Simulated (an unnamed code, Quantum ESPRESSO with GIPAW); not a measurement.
**Geometry and NMR shieldings of CaF2**

Aim: relax the atoms of CaF2 and see how far that moves its NMR shieldings.

The geometry is computed with Quantum ESPRESSO with GIPAW 8.0dev (patched build); DFT, PBEsol, plane-wave PAW (pslibrary 1.0.0 recipes), relaxation.

## Step 1: The structure

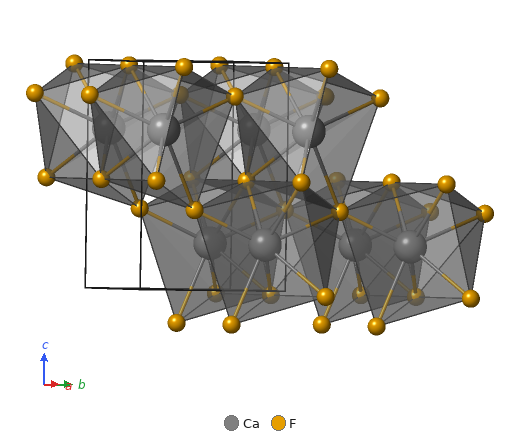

The cell as given, slightly off an axis (calcium grey, fluorine orange). 1×2×1 cells are drawn. Some periodic images of atoms are drawn too.

## Step 2: Relaxation

The atoms that the input leaves free are moved downhill until their forces fall under the threshold; the cell stays fixed.

relax.in

```
&control
  calculation = 'relax'
  prefix = 'x'
  outdir = './tmp/'
  pseudo_dir = './'
  nstep = 50
  forc_conv_thr = 6.0d-04
  etot_conv_thr = 1.0d-05
/
&system
  ibrav = 0
  nat = 6
  ntyp = 2
  ecutwfc = 50
  ecutrho = 330
  nbnd = 24
/
&electrons
  conv_thr = 1.0d-08
  mixing_beta = 0.7
  electron_maxstep = 100
/
&ions
/
ATOMIC_SPECIES
  Ca 40.078 Ca.pbesol-spn-kjpaw_psl.1.0.0-gipaw.UPF
  F 18.998 F.pbesol-n-kjpaw_psl.1.0.0-gipaw.UPF
CELL_PARAMETERS angstrom
  3.53250200 0.00000000 0.00000000
  0.00000000 4.16743900 0.00000000
  0.00000000 0.00000000 5.97777800
ATOMIC_POSITIONS crystal
  Ca 0.00000000 0.85503300 0.20191100
  Ca 0.00000000 0.14496700 0.70191100
  F 0.50000000 0.91036500 0.48008100
  F 0.00000000 0.36682000 0.35100800
  F 0.00000000 0.63318000 0.85100800
  F 0.50000000 0.08963500 0.98008100
K_POINTS automatic
  4 3 3 1 1 1
```

Started as:

```
mpirun -np 4 pw.x -nk 4 -in relax.in > relax.out
```

What it wrote:

```text
using ibrav=0 with symmetry is DISCOURAGED, use correct ibrav instead

     bravais-lattice index     =            0
     lattice parameter (alat)  =       6.6755  a.u.
     unit-cell volume          =     593.8654 (a.u.)^3
     number of atoms/cell      =            6
     number of atomic types    =            2
     number of electrons       =        48.00
     number of Kohn-Sham states=           24
     kinetic-energy cutoff     =      50.0000  Ry
     charge density cutoff     =     330.0000  Ry
     scf convergence threshold =      1.0E-08
     mixing beta               =       0.7000
     number of iterations used =            8  plain     mixing
     energy convergence thresh.=      1.0E-05
     force convergence thresh. =      6.0E-04
     Exchange-correlation= SLA-PW-PSX-PSC
                           (   1   4  10   8   0   0   0)
     nstep                     =           50

     celldm(1)=   6.675461  celldm(2)=   0.000000  celldm(3)=   0.000000
     celldm(4)=   0.000000  celldm(5)=   0.000000  celldm(6)=   0.000000

     crystal axes: (cart. coord. in units of alat)
               a(1) = (   1.000000   0.000000   0.000000 )
               a(2) = (   0.000000   1.179741   0.000000 )
               a(3) = (   0.000000   0.000000   1.692222 )

     reciprocal axes: (cart. coord. in units 2 pi/alat)
               b(1) = (  1.000000  0.000000  0.000000 )
               b(2) = (  0.000000  0.847643  0.000000 )
               b(3) = (  0.000000  0.000000  0.590939 )

     PseudoPot. # 1 for Ca read from file:
     ./Ca.pbesol-spn-kjpaw_psl.1.0.0-gipaw.UPF

     PseudoPot. # 2 for F  read from file:
     ./F.pbesol-n-kjpaw_psl.1.0.0-gipaw.UPF

     atomic species   valence    mass     pseudopotential
     Ca               10.00    40.07800     Ca( 1.00)
     F                 7.00    18.99800     F ( 1.00)

      4 Sym. Ops. (no inversion) found ( 2 have fractional translation)

   Cartesian axes

     site n.     atom                  positions (alat units)
         1        Ca     tau(   1) = (   0.0000000   1.0087179   0.3416783  )
         2        Ca     tau(   2) = (   0.0000000   0.1710236   1.1877893  )
         3        F      tau(   3) = (   0.5000000   1.0739953   0.8124037  )
         4        F      tau(   4) = (   0.0000000   0.4327528   0.5939835  )
         5        F      tau(   5) = (   0.0000000   0.7469887   1.4400946  )
         6        F      tau(   6) = (   0.5000000   0.1057461   1.6585147  )

     number of k points=     8
                       cart. coord. in units 2pi/alat
        k(    1) = (   0.1250000   0.1412739   0.0984898), wk =   0.4444444
        k(    2) = (   0.1250000   0.1412739  -0.2954695), wk =   0.2222222
        k(    3) = (   0.1250000  -0.4238217   0.0984898), wk =   0.2222222
        k(    4) = (   0.1250000  -0.4238217  -0.2954695), wk =   0.1111111
        k(    5) = (   0.3750000   0.1412739   0.0984898), wk =   0.4444444
        k(    6) = (   0.3750000   0.1412739  -0.2954695), wk =   0.2222222
        k(    7) = (   0.3750000  -0.4238217   0.0984898), wk =   0.2222222
        k(    8) = (   0.3750000  -0.4238217  -0.2954695), wk =   0.1111111

     Dense  grid:    60107 G-vectors     FFT dimensions: (  40,  45,  72)

     Smooth grid:    28371 G-vectors     FFT dimensions: (  32,  36,  54)

     Check: negative core charge=   -0.000003

     Initial potential from superposition of free atoms

     starting charge      47.9908, renormalised to      48.0000
     Starting wfcs are   32 randomized atomic wfcs

     Self-consistent Calculation

     iteration #  1     ecut=    50.00 Ry     beta= 0.70
     Davidson diagonalization with overlap
     ethr =  1.00E-02,  avg # of iterations =  1.1

     total energy              =    -499.06154133 Ry
     estimated scf accuracy    <       0.88507924 Ry

     iteration #  2     ecut=    50.00 Ry     beta= 0.70
     Davidson diagonalization with overlap
     ethr =  1.84E-03,  avg # of iterations =  6.8

     total energy              =    -499.42167402 Ry
     estimated scf accuracy    <       1.29331887 Ry

     iteration #  3     ecut=    50.00 Ry     beta= 0.70
     Davidson diagonalization with overlap
     ethr =  1.84E-03,  avg # of iterations =  2.0

     total energy              =    -499.54041199 Ry
     estimated scf accuracy    <       0.10105320 Ry

     iteration #  4     ecut=    50.00 Ry     beta= 0.70
     Davidson diagonalization with overlap
     ethr =  2.11E-04,  avg # of iterations =  6.0

     total energy              =    -499.66292287 Ry
     estimated scf accuracy    <       0.09458585 Ry

     iteration #  5     ecut=    50.00 Ry     beta= 0.70
     Davidson diagonalization with overlap
     ethr =  1.97E-04,  avg # of iterations =  1.2

     total energy              =    -499.65602755 Ry
     estimated scf accuracy    <       0.03806012 Ry

     iteration #  6     ecut=    50.00 Ry     beta= 0.70
     Davidson diagonalization with overlap
     ethr =  7.93E-05,  avg # of iterations =  2.0

     total energy              =    -499.65503327 Ry
     estimated scf accuracy    <       0.01263503 Ry

     iteration #  7     ecut=    50.00 Ry     beta= 0.70
     Davidson diagonalization with overlap
     ethr =  2.63E-05,  avg # of iterations =  5.4

[...]
Diagonalizing with lowered threshold

[...]
End of self-consistent calculation
     [one-electron energies left out]

!    total energy              =    -499.66011032 Ry
     total all-electron energy =     -3515.985468 Ry
[...]
The total energy is the sum of the following terms:
     one-electron contribution =    -145.03146624 Ry
     hartree contribution      =      97.95385005 Ry
     xc contribution           =     -62.08313294 Ry
     ewald contribution        =    -230.85053640 Ry
     one-center paw contrib.   =    -159.64882479 Ry

     convergence has been achieved in   9 iterations

     Forces acting on atoms (cartesian axes, Ry/au):

[...]
Total force =     0.001221     Total SCF correction =     0.000026
     Energy error            =      2.6E-06 Ry
     Gradient error          =      6.7E-04 Ry/Bohr

     number of scf cycles    =  11
     number of bfgs steps    =  10

     energy             old  =    -499.6601077503 Ry
     energy             new  =    -499.6601103195 Ry

     CASE: energy            _new < energy            _old

     new trust radius        =       0.0026920345 bohr
     new conv_thr            =            1.0E-10 Ry

ATOMIC_POSITIONS (crystal)
[...]
XML data file
     NEW-OLD atomic charge density approx. for the potential

     Check: negative core charge=   -0.000003

     Self-consistent Calculation

[...]
Threshold (ethr) on eigenvalues was too large:
     Diagonalizing with lowered threshold

[...]
End of self-consistent calculation
     [one-electron energies left out]

!    total energy              =    -499.66011351 Ry
     total all-electron energy =     -3515.985471 Ry
[...]
The total energy is the sum of the following terms:
     one-electron contribution =    -145.00911177 Ry
     hartree contribution      =      97.94160809 Ry
     xc contribution           =     -62.08287967 Ry
     ewald contribution        =    -230.86091106 Ry
     one-center paw contrib.   =    -159.64881910 Ry

     convergence has been achieved in   8 iterations

     Forces acting on atoms (cartesian axes, Ry/au):

[...]
Total force =     0.001189     Total SCF correction =     0.000019
     Energy error            =      3.2E-06 Ry
     Gradient error          =      6.3E-04 Ry/Bohr

     number of scf cycles    =  12
     number of bfgs steps    =  11

     energy             old  =    -499.6601103195 Ry
     energy             new  =    -499.6601135132 Ry

     CASE: energy            _new < energy            _old

     new trust radius        =       0.0039046812 bohr
     new conv_thr            =            1.0E-10 Ry

ATOMIC_POSITIONS (crystal)
[...]
XML data file
     NEW-OLD atomic charge density approx. for the potential

     Check: negative core charge=   -0.000003

     Self-consistent Calculation

[...]
Threshold (ethr) on eigenvalues was too large:
     Diagonalizing with lowered threshold

[...]
total energy              =    -499.66011732 Ry
[...]
iteration #  5     ecut=    50.00 Ry     beta= 0.70
     Davidson diagonalization with overlap
     ethr =  5.85E-12,  avg # of iterations =  8.2

     total energy              =    -499.66011732 Ry
     estimated scf accuracy    <          3.8E-09 Ry

     iteration #  6     ecut=    50.00 Ry     beta= 0.70
     Davidson diagonalization with overlap
     ethr =  5.85E-12,  avg # of iterations =  1.4

     total energy              =    -499.66011732 Ry
     estimated scf accuracy    <          1.2E-09 Ry

     iteration #  7     ecut=    50.00 Ry     beta= 0.70
     Davidson diagonalization with overlap
     ethr =  2.60E-12,  avg # of iterations =  6.5

     total energy              =    -499.66011732 Ry
     estimated scf accuracy    <          1.5E-09 Ry

     iteration #  8     ecut=    50.00 Ry     beta= 0.70
     Davidson diagonalization with overlap
     ethr =  2.60E-12,  avg # of iterations =  1.0

     total energy              =    -499.66011732 Ry
     estimated scf accuracy    <          6.6E-10 Ry

     iteration #  9     ecut=    50.00 Ry     beta= 0.70
     Davidson diagonalization with overlap
     ethr =  1.37E-12,  avg # of iterations =  3.0

     End of self-consistent calculation
     [one-electron energies left out]

!    total energy              =    -499.66011732 Ry
     total all-electron energy =     -3515.985475 Ry
     estimated scf accuracy    <          5.2E-11 Ry

     The total energy is the sum of the following terms:
     one-electron contribution =    -145.00694084 Ry
     hartree contribution      =      97.93903047 Ry
     xc contribution           =     -62.08274570 Ry
     ewald contribution        =    -230.86064619 Ry
     one-center paw contrib.   =    -159.64881507 Ry

     convergence has been achieved in   9 iterations

     Forces acting on atoms (cartesian axes, Ry/au):

[...]
atom    2 type  1   force =     0.00000000   -0.00043793   -0.00021801
     atom    3 type  2   force =     0.00000000    0.00032008    0.00005171
     atom    4 type  2   force =     0.00000000   -0.00033928    0.00016630
     atom    5 type  2   force =     0.00000000    0.00033928    0.00016630
     atom    6 type  2   force =     0.00000000   -0.00032008    0.00005171

     Total force =     0.000987     Total SCF correction =     0.000039
     Energy error            =      3.8E-06 Ry
     Gradient error          =      4.4E-04 Ry/Bohr

     bfgs converged in  13 scf cycles and  12 bfgs steps
     (criteria: energy <  1.0E-05 Ry, force <  6.0E-04 Ry/Bohr)

     End of BFGS Geometry Optimization

     Final energy             =    -499.6601173212 Ry

     File ./tmp/x.bfgs deleted, as requested
Begin final coordinates

ATOMIC_POSITIONS (crystal)
[...]
Ca               0.0000000000        0.1437566080        0.7026406631
F                0.5000000000        0.9182351367        0.4785282723
F                0.0000000000        0.3683889443        0.3518310646
F               -0.0000000000        0.6316110557        0.8518310646
F                0.5000000000        0.0817648633        0.9785282723
End final coordinates

     XML data file, charge density, pseudopotentials, collected wavefunctions

   JOB DONE.
```

The job ended after 2 min (4 MPI ranks of Arm Neoverse V1, shared host; peak memory 0.6 GiB; 8.1 min of CPU time).

Step by step:

```csv
step,energy less that of the first step (eV),largest force (eV/Å)
1,0.0000,0.1112
2,-0.0006,0.1015
3,-0.0012,0.0908
4,-0.0019,0.0758
5,-0.0027,0.0540
6,-0.0033,0.0372
7,-0.0035,0.0448
8,-0.0036,0.0412
9,-0.0038,0.0258
10,-0.0039,0.0191
11,-0.0039,0.0206
12,-0.0039,0.0189
13,-0.0040,0.0126
```

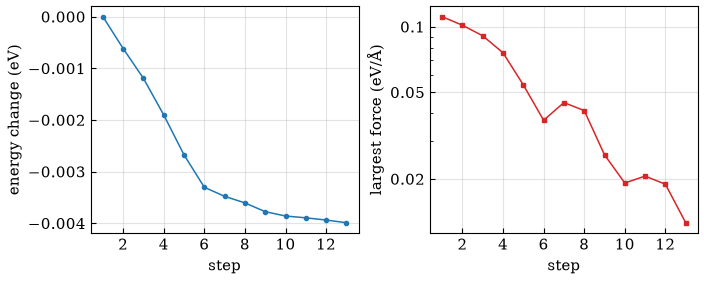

Energy and largest force along the relaxation.

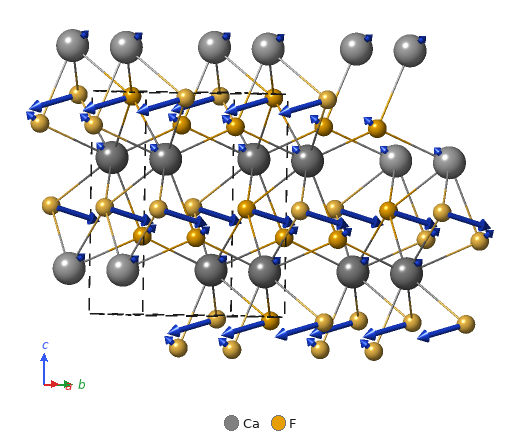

Displacements in the relaxation, exaggerated; the longest in the cell stands for 0.03 Å. 1×2×1 cells are drawn. Some periodic images of atoms are drawn too.

The atoms that moved most (Å):

```csv
atom,dx,dy,dz,length
F6,0.000,-0.033,-0.009,0.034
F3,0.000,0.033,-0.009,0.034
F4,0.000,0.007,0.005,0.008
F5,0.000,-0.007,0.005,0.008
Ca2,0.000,-0.005,0.004,0.007
Ca1,0.000,0.005,0.004,0.007
```

Final coordinates:

```xyz
6
Lattice="3.5325 0.0000 0.0000 0.0000 4.1674 0.0000 0.0000 0.0000 5.9778" Properties=species:S:1:pos:R:3 pbc="T T T"
Ca    0.0000    3.5683    1.2113
Ca    0.0000    0.5991    4.2002
F     1.7663    3.8267    2.8605
F     0.0000    1.5352    2.1032
F     0.0000    2.6322    5.0921
F     1.7663    0.3408    5.8494
```

The relaxation ends 0.7 meV an atom lower, with a largest force of 0.013 eV/Å.

## Step 3: Shieldings on the relaxed structure

The current that a uniform magnetic field induces gives the shielding at each nucleus.

pw.x and gipaw.x (a patched development version of Quantum ESPRESSO), PBEsol, 55 Ry, mesh 5×4×3.

nmr.in

```
&inputgipaw
  job = 'nmr'
  prefix = 'x'
  tmp_dir = './tmp/'
  restart_mode = 'from_scratch'
  verbosity = 'low'
  q_gipaw = 0.01
  spline_ps = .true.
  conv_threshold = 1.0d-11
  use_nmr_macroscopic_shape = .false.
  pawproj(1) = .true.
  pawproj(2) = .true.
/
```

Started as:

```
mpirun -np 4 gipaw.x -in nmr.in > nmr.out
```

What it wrote:

```text
[banner, memory and clock lines left out]
[a note of our patched build left out]

     Parallelizing q-star over 1 images

     IMPORTANT: XC functional enforced from input :
     Exchange-correlation= PBESOL
                           (   1   4  10   8   0   0   0)
     Any further DFT definition will be discarded
     Please, verify this is what you really want

     Check: negative core charge=   -0.000003
[...]
projs nearly linearly dependent: l=0  n1,n2= 1, 2  s=  0.99168239
[...]
alpha_pv=     73.0762 eV

     spline_ps is .false., expect some extrapolation errors

     q-space interpolation up to    66.00 Rydberg

     GIPAW job: nmr
     NMR macroscopic correction: no
[...]
Computing the magnetic susceptibility     isolve=0    ethr=  0.1000E-10
     Starting from scratch
     k-point #    1 of    12      pool #  1    cpu time:       0.9
[...]
End of magnetic susceptibility calculation

     f-sum rule (1st term):
           -43.5933          0.0000          0.0000
[...]
Atom  5  F   pos: (  0.000000  0.745138  1.441487)  para_lq sigma:        -318.69
[...]
Atom  6  F   pos: (  0.500000  0.096461  1.655887)  para_lq sigma:        -319.79
[...]
Total NMR chemical shifts in ppm: ---------------------------------------
     (adopting the Simpson convention for anisotropy and asymmetry)-----------

     Atom  1  Ca  pos: (  0.000000  1.010146  0.342913)  Total sigma:        1107.05
[...]
Ca      1    anisotropy:    -45.83    eta:    0.5403
[...]
Atom  2  Ca  pos: (  0.000000  0.169596  1.189024)  Total sigma:        1107.05
[...]
Atom  3  F   pos: (  0.500000  1.083280  0.809776)  Total sigma:         205.61
[...]
F       3    anisotropy:   -151.05    eta:    0.4053
[...]
Atom  4  F   pos: (  0.000000  0.434604  0.595376)  Total sigma:         166.01
[...]
F       4    anisotropy:    190.95    eta:    0.4078
[...]
Atom  5  F   pos: (  0.000000  0.745138  1.441487)  Total sigma:         166.01
[...]
Atom  6  F   pos: (  0.500000  0.096461  1.655887)  Total sigma:         205.61
[...]
```

Wall time 2.4 min (4 MPI ranks); peak memory 0.36 GiB.

Before and after:

```csv
site,atom no.,mean bond before (Å),after (Å),σ_iso before (ppm),after (ppm)
Ca,1,2.361,2.358,1107.6,1107.0
F(1),3,2.426,2.419,207.2,205.6
F(2),4,2.275,2.277,165.3,166.0
```

## Step 4: Summary of results

| Property | Result |
| --- | --- |
| σ_iso of Ca | 1107 ppm |
| σ_iso of F(1) | 205.6 ppm |
| σ_iso of F(2) | 166.0 ppm |

In words: The largest change of shielding is -1.6 ppm, on F(1). The largest move of an atom is 0.034 Å in the cell's frame. Semilocal functionals place the empty 3d states of Ca too low, which is known to deshield neighbouring F too much. This build of gipaw.x prints that it is not audited and that its numbers are no references by themselves. The session's other runs are not shown; 0 of its 14 runs failed.

[Banner, clock, file and message-heading lines were taken out of the pw.x and gipaw.x logs.]

[Logs are printed without paths, hosts, clocks, repeated set-up lines and the standing remarks that a program may print on its own settings, such as how far it seeks lower states.]

[Hosts, paths, dates, database ids (printed as entryN), source tags and the programs' standing remarks are cut or masked in the printed files.]
